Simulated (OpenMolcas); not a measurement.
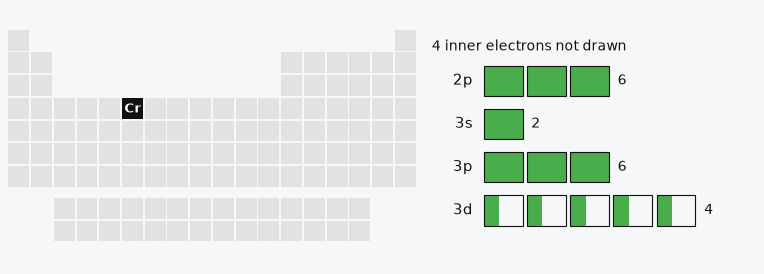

Figure 1. Left, the place of chromium in the periodic table; right, the outer shells of the leading configuration of the lowest level: a box for each of the 2l + 1 orbitals, shaded by the share of the shell that is filled, with the electron count at the right.

Multiconfigurational calculation: Cr²⁺ (part 1 of 2)

- system: Cr²⁺, among 4 point charges of −1 e at 2.06 Å, tetrahedron (Td), whose field is part of the energies.
- method: state-averaged CASSCF, active space 4 electrons in the shell 3d, basis ANO-RCC-VDZP, DKH2 scalar Hamiltonian, spin-orbit coupling by RASSI with atomic mean-field integrals (OpenMolcas)

## Input file
```
&GATEWAY
Coord
1

Cr 0.0 0.0 0.0
Basis=ANO-RCC-VDZP
Group=NoSym
NoMove
AngMom=0.0 0.0 0.0
AMFI
XField
4 Angstrom 0
1.189342 1.189342 1.189342 -1.000000
1.189342 -1.189342 -1.189342 -1.000000
-1.189342 1.189342 -1.189342 -1.000000
-1.189342 -1.189342 1.189342 -1.000000
&SEWARD
&RASSCF
FileOrb=start.orb
Symmetry=1
Spin=5
nActEl=4 0 0
Inactive=9
Ras2=5
CIRoot=5 5 1
SDav=5
CIMx=300
Iter=120 100
PrWF=0.3
OrbListing=Nothing
MaxOrb=0
>>> COPY $Project.JobIph JOB001
&RASSCF
FileOrb=start.orb
Symmetry=1
Spin=3
nActEl=4 0 0
Inactive=9
Ras2=5
CIRoot=45 45 1
SDav=45
CIMx=300
Iter=120 100
PrWF=0.3
OrbListing=Nothing
MaxOrb=0
>>> COPY $Project.JobIph JOB002
&RASSCF
FileOrb=start.orb
Symmetry=1
Spin=1
nActEl=4 0 0
Inactive=9
Ras2=5
CIRoot=50 50 1
SDav=50
CIMx=300
Iter=120 100
PrWF=0.3
OrbListing=Nothing
MaxOrb=0
>>> COPY $Project.JobIph JOB003
&RASSI
NrOfJobIphs=3 5 45 50
1 2 3 4 5
1 2 3 4 5 6 7 8 9 10 11 12 13 14 15 16 17 18 19 20 21 22 23 24 25 26 27
28 29 30 31 32 33 34 35 36 37 38 39 40 41 42 43 44 45
1 2 3 4 5 6 7 8 9 10 11 12 13 14 15 16 17 18 19 20 21 22 23 24 25 26 27
28 29 30 31 32 33 34 35 36 37 38 39 40 41 42 43 44 45 46 47 48 49 50
IphNames
JOB001
JOB002
JOB003
EJob
SpinOrbit
DIPRint=1.0
SOCoupling=1000.0
Subsets=2
Property=9
'ANGMOM' 1 'ANGMOM' 2 'ANGMOM' 3 'MLTPL  1' 1 'MLTPL  1' 2 'MLTPL  1' 3
'AMFI' 1 'AMFI' 2 'AMFI' 3
SOProperty=3
'ANGMOM' 1 'ANGMOM' 2 'ANGMOM' 3
```

The file start.orb holds starting orbitals from an earlier step. A driver script formed the levels outside the program, from RASSI's spin-orbit matrix and the active-space energies, averaged over the components of each term or state.

Hardware: 1 thread of Intel Xeon (Sapphire Rapids), 10 GiB of memory available, shared host.

Run as:
```bash
OMP_NUM_THREADS=1 MOLCAS_MEM=1689 MOLCAS_PROJECT=a pymolcas a.inp > a.log  # once for each step of the input, in one work folder
```

## Output (extracts)
```
--- SEWARD ---
Basis set label: CR.ANO-RCC...5S4P2D1F.

      Electronic valence basis set:
      ------------------
      Associated Effective Charge  24.000000 au
      Associated Actual Charge     24.000000 au
      Nuclear Model: Point charge

      Shell  nPrim  nBasis  Cartesian Spherical Contaminant
         s      21       5        X
         p      15       4        X
         d      10       2                 X
         f       6       1                 X
                  Relativistic Douglas-Kroll-Hess integrals:
                    - DKH order of Hamiltonian: 2
                    - DKH order of Properties : 0
                  Atomic mean-field integrals
--- RASSCF ---
Wave function specifications:
      -----------------------------

      Number of closed shell electrons          18
      Number of electrons in active shells       4
      Max number of holes in RAS1 space          0
      Max nr of electrons in RAS3 space          0
      Number of inactive orbitals                9
      Number of active orbitals                  5
      Number of secondary orbitals              20
      Spin quantum number                      2.0
      State symmetry                             1
Orbital specifications:
      -----------------------

      Symmetry species                           1
                                                 a
      Frozen orbitals                            0
      Inactive orbitals                          9
      Active orbitals                            5
      RAS1 orbitals                              0
      RAS2 orbitals                              5
      RAS3 orbitals                              0
      Secondary orbitals                        20
      Deleted orbitals                           0
      Number of basis functions                 34
      Number of CSFs                             5
      Number of root(s) required                 5
      Iter CI   SX   CI       RASSCF       Energy    max ROT     max BLB   max BLB  Level Ln srch  Step   QN
          iter iter root      energy       change     param      element    value   shift minimum  type update
 Nr of preliminary CI iterations:   1
      Total energies have been shifted. Add                -1000.00 au
        1   1    7    0   -50.84499454    0.00E+00  -1.14E-01*   7  20 1 -1.67E-01*  0.26   0.00    SX    NO
        2   1    7    0   -50.90379337   -5.88E-02*  3.57E-02    9  22 1  1.51E-01*  0.45   0.00    SX    NO
        3   1    7    0   -50.91489890   -1.11E-02* -1.88E-02    7  20 1 -4.55E-02*  0.36   0.00    SX    NO
        4   1    7    0   -50.91662794   -1.73E-03*  7.48E-03    9  22 1  2.52E-02*  0.40   0.00    SX    NO
        5   1    6    0   -50.91699371   -3.66E-04* -2.48E-03    7  20 1 -1.03E-02*  0.38   0.70    QN   YES
        6   1    5    0   -50.91708254   -8.88E-05*  4.23E-04   10  19 1  2.51E-04*  0.39   1.02    QN   YES
        7   1    5    0   -50.91708319   -6.45E-07*  2.26E-04   10  19 1  9.54E-05   0.39   1.54    LS   YES
        8   1    5    0   -50.91708328   -8.93E-08* -3.89E-05    9  22 1  7.70E-05   0.39   1.00    QN   YES
        9   1    4    0   -50.91708329   -1.31E-08* -9.42E-06   13  26 1 -9.97E-06   0.39   1.12    QN   YES
       10   1    3    0   -50.91708329   -4.52E-10   2.10E-06    9  22 1 -4.66E-06   0.39   1.22    QN   YES
      Convergence after 10 iterations
       11   1    3    0   -50.91708329   -3.05E-11   2.10E-06    8  21 1 -4.66E-07   0.39   1.22    QN   YES
      Natural orbitals and occupation numbers for root  1
      sym 1:   1.000000   1.000000   1.000000  -0.000000   1.000000
      Natural orbitals and occupation numbers for root  2
      sym 1:   1.000000  -0.000000   1.000000   1.000000   1.000000
      Natural orbitals and occupation numbers for root  3
      sym 1:   0.000000   1.000000   1.000000   1.000000   1.000000
::    RASSCF root number  1 Total energy:  -1050.91936687
::    RASSCF root number  2 Total energy:  -1050.91936687
::    RASSCF root number  3 Total energy:  -1050.91936687
::    RASSCF root number  4 Total energy:  -1050.91365792
::    RASSCF root number  5 Total energy:  -1050.91365792
--- RASSCF ---
Wave function specifications:
      -----------------------------

      Number of closed shell electrons          18
      Number of electrons in active shells       4
      Max number of holes in RAS1 space          0
      Max nr of electrons in RAS3 space          0
      Number of inactive orbitals                9
      Number of active orbitals                  5
      Number of secondary orbitals              20
      Spin quantum number                      1.0
      State symmetry                             1
Orbital specifications:
      -----------------------

      Symmetry species                           1
                                                 a
      Frozen orbitals                            0
      Inactive orbitals                          9
      Active orbitals                            5
      RAS1 orbitals                              0
      RAS2 orbitals                              5
      RAS3 orbitals                              0
      Secondary orbitals                        20
      Deleted orbitals                           0
      Number of basis functions                 34
      Number of CSFs                            45
      Number of root(s) required                45
      Iter CI   SX   CI       RASSCF       Energy    max ROT     max BLB   max BLB  Level Ln srch  Step   QN
          iter iter root      energy       change     param      element    value   shift minimum  type update
 Nr of preliminary CI iterations:   1
      Total energies have been shifted. Add                -1000.00 au
        1   1    6    0   -50.78126097    0.00E+00   1.53E-02   12  25 1 -1.78E-02*  0.39   0.00    SX    NO
        2   1    6    0   -50.78248331   -1.22E-03* -2.44E-03    9  21 1 -1.95E-02*  0.36   0.00    SX    NO
        3   1    6    0   -50.78264675   -1.63E-04* -2.52E-03    9  21 1  3.78E-03*  0.37   0.00    SX    NO
        4   1    6    0   -50.78267472   -2.80E-05* -8.10E-04    9  21 1 -3.34E-03*  0.37   0.00    SX    NO
        5   1    6    0   -50.78268016   -5.45E-06*  3.30E-04    9  21 1  1.13E-03*  0.37   0.70    QN   YES
        6   1    5    0   -50.78268162   -1.45E-06*  6.17E-05    6  16 1 -6.55E-05   0.37   1.04    QN   YES
        7   1    5    0   -50.78268164   -2.48E-08*  3.27E-05    6  16 1 -2.83E-05   0.37   1.39    QN   YES
        8   1    4    0   -50.78268164   -2.84E-09  -3.19E-06   12  25 1  2.29E-06   0.37   1.04    QN   YES
      Convergence after  8 iterations
        9   1    4    0   -50.78268164   -4.37E-11  -3.19E-06    6  16 1  1.22E-06   0.37   1.04    QN   YES
      Natural orbitals and occupation numbers for root  1
      sym 1:   0.686380   0.361204   1.461013   0.424568   1.066835
      Natural orbitals and occupation numbers for root  2
      sym 1:   0.373560   0.737865   0.980245   0.365418   1.542911
      Natural orbitals and occupation numbers for root  3
      sym 1:   0.688684   0.361405   1.464770   0.422227   1.062913
::    RASSCF root number  1 Total energy:  -1050.83373234
::    RASSCF root number  2 Total energy:  -1050.83373234
::    RASSCF root number  3 Total energy:  -1050.83373234
::    RASSCF root number  4 Total energy:  -1050.83159274
::    RASSCF root number  5 Total energy:  -1050.83159274
::    RASSCF root number  6 Total energy:  -1050.83159274
::    RASSCF root number  7 Total energy:  -1050.82822728
::    RASSCF root number  8 Total energy:  -1050.82822728
::    RASSCF root number  9 Total energy:  -1050.82822728
::    RASSCF root number 10 Total energy:  -1050.82709494
::    RASSCF root number 11 Total energy:  -1050.82709494
::    RASSCF root number 12 Total energy:  -1050.82019781
::    RASSCF root number 13 Total energy:  -1050.82019781
::    RASSCF root number 14 Total energy:  -1050.82019781
::    RASSCF root number 15 Total energy:  -1050.81636496
::    RASSCF root number 16 Total energy:  -1050.81636496
::    RASSCF root number 17 Total energy:  -1050.81636496
::    RASSCF root number 18 Total energy:  -1050.81485372
::    RASSCF root number 19 Total energy:  -1050.81485372
::    RASSCF root number 20 Total energy:  -1050.81485372
::    RASSCF root number 21 Total energy:  -1050.81352158
::    RASSCF root number 22 Total energy:  -1050.80900353
::    RASSCF root number 23 Total energy:  -1050.80900353
::    RASSCF root number 24 Total energy:  -1050.80900353
::    RASSCF root number 25 Total energy:  -1050.80589368
::    RASSCF root number 26 Total energy:  -1050.80589368
::    RASSCF root number 27 Total energy:  -1050.80309890
::    RASSCF root number 28 Total energy:  -1050.80309890
::    RASSCF root number 29 Total energy:  -1050.80309890
::    RASSCF root number 30 Total energy:  -1050.80224788
--- RASSCF ---
Wave function specifications:
      -----------------------------

      Number of closed shell electrons          18
      Number of electrons in active shells       4
      Max number of holes in RAS1 space          0
      Max nr of electrons in RAS3 space          0
      Number of inactive orbitals                9
      Number of active orbitals                  5
      Number of secondary orbitals              20
      Spin quantum number                      0.0
      State symmetry                             1
Orbital specifications:
      -----------------------

      Symmetry species                           1
                                                 a
      Frozen orbitals                            0
      Inactive orbitals                          9
      Active orbitals                            5
      RAS1 orbitals                              0
      RAS2 orbitals                              5
      RAS3 orbitals                              0
      Secondary orbitals                        20
      Deleted orbitals                           0
      Number of basis functions                 34
      Number of CSFs                            50
      Number of root(s) required                50
      Iter CI   SX   CI       RASSCF       Energy    max ROT     max BLB   max BLB  Level Ln srch  Step   QN
          iter iter root      energy       change     param      element    value   shift minimum  type update
 Nr of preliminary CI iterations:   1
      Total energies have been shifted. Add                -1000.00 au
        1   1    5    0   -50.71618142    0.00E+00   7.53E-03   12  25 1 -8.70E-03*  0.37   0.00    SX    NO
        2   1    6    0   -50.71647414   -2.93E-04* -1.37E-03    9  21 1 -9.74E-03*  0.36   0.00    SX    NO
        3   1    6    0   -50.71651475   -4.06E-05*  1.30E-03    9  21 1  2.10E-03*  0.36   0.00    SX    NO
        4   1    6    0   -50.71652214   -7.39E-06*  4.58E-04    9  21 1 -1.76E-03*  0.36   0.00    SX    NO
        5   1    6    0   -50.71652369   -1.55E-06*  1.80E-04    9  21 1  6.45E-04*  0.36   0.69    QN   YES
        6   1    5    0   -50.71652414   -4.49E-07* -3.93E-05    6  16 1 -3.18E-05   0.36   1.03    QN   YES
        7   1    4    0   -50.71652414   -6.79E-09  -2.34E-05    6  16 1 -1.40E-05   0.36   1.47    QN   YES
      Convergence after  7 iterations
        8   1    4    0   -50.71652414   -9.68E-10  -2.34E-05    6  16 1  1.36E-06   0.36   1.47    QN   YES
      Natural orbitals and occupation numbers for root  1
      sym 1:   0.164982   0.164982   1.752527   0.164982   1.752527
      Natural orbitals and occupation numbers for root  2
      sym 1:   0.791976   0.115940   1.575006   0.324280   1.192798
      Natural orbitals and occupation numbers for root  3
      sym 1:   0.494939   0.096268   1.445771   0.640456   1.322567
::    RASSCF root number  1 Total energy:  -1050.79493634
::    RASSCF root number  2 Total energy:  -1050.79161008
::    RASSCF root number  3 Total energy:  -1050.79161008
::    RASSCF root number  4 Total energy:  -1050.79161008
::    RASSCF root number  5 Total energy:  -1050.78838915
::    RASSCF root number  6 Total energy:  -1050.78838915
::    RASSCF root number  7 Total energy:  -1050.78838915
::    RASSCF root number  8 Total energy:  -1050.78399531
::    RASSCF root number  9 Total energy:  -1050.78399531
::    RASSCF root number 10 Total energy:  -1050.78328503
::    RASSCF root number 11 Total energy:  -1050.78274245
::    RASSCF root number 12 Total energy:  -1050.78274245
::    RASSCF root number 13 Total energy:  -1050.78274245
::    RASSCF root number 14 Total energy:  -1050.78120679
::    RASSCF root number 15 Total energy:  -1050.77939767
::    RASSCF root number 16 Total energy:  -1050.77939767
::    RASSCF root number 17 Total energy:  -1050.77939767
::    RASSCF root number 18 Total energy:  -1050.77748535
::    RASSCF root number 19 Total energy:  -1050.77748535
::    RASSCF root number 20 Total energy:  -1050.77310968
::    RASSCF root number 21 Total energy:  -1050.77310968
::    RASSCF root number 22 Total energy:  -1050.77310968
::    RASSCF root number 23 Total energy:  -1050.75487629
::    RASSCF root number 24 Total energy:  -1050.74731916
::    RASSCF root number 25 Total energy:  -1050.74731916
::    RASSCF root number 26 Total energy:  -1050.74731916
::    RASSCF root number 27 Total energy:  -1050.74069095
::    RASSCF root number 28 Total energy:  -1050.74069095
::    RASSCF root number 29 Total energy:  -1050.71871931
::    RASSCF root number 30 Total energy:  -1050.71731635
```

(Continued in part 2.) Outcome of the run: converged.

Timing: the OpenMolcas run behind this needed 31 s of wall time on one thread of Intel Xeon Platinum 8488C (Sapphire Rapids). The machine was shared with other jobs.
